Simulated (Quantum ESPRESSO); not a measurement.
# Atomic motion in the optical modes of GaP

GaP, hexagonal, space group P6₃mc (No. 186). The arrows show how the atoms move in two of the vibrations at the zone centre; half a period later all arrows turn round. Modes computed with LDA in Quantum ESPRESSO.

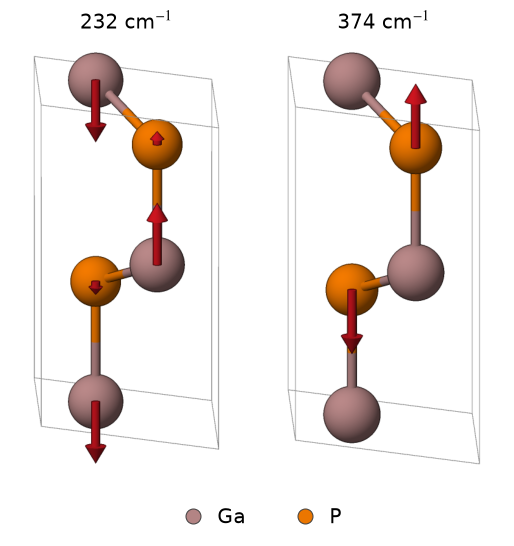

- The mode at 232 cm⁻¹: Ga has 98 % of the kinetic energy. It absorbs no infrared light.
- The mode at 374 cm⁻¹: P has 98 % of the kinetic energy. It absorbs no infrared light.

Measured cost of this study's runs, whether or not they are used above (LDA, GaP, 4 atoms, k-mesh 6×6×4, cutoff 80 Ry), on shared hosts:

| program | run | hardware | wall time |
| --- | --- | --- | --- |
| Quantum ESPRESSO's pw.x | SCF | 8 MPI ranks of Arm Neoverse V2 | 10 s |
| Quantum ESPRESSO's ph.x | phonons by linear response | 8 MPI ranks of Arm Neoverse V2 | 6.4 min |
| Quantum ESPRESSO's dynmat.x | zone-centre modes, IR and Raman | 1 thread of Arm Neoverse V2 | 0.47 s |

Each time is that of one step. Some steps read the files of earlier runs, which need not all be listed here.

[This study's Quantum ESPRESSO runs used version 7.5.]
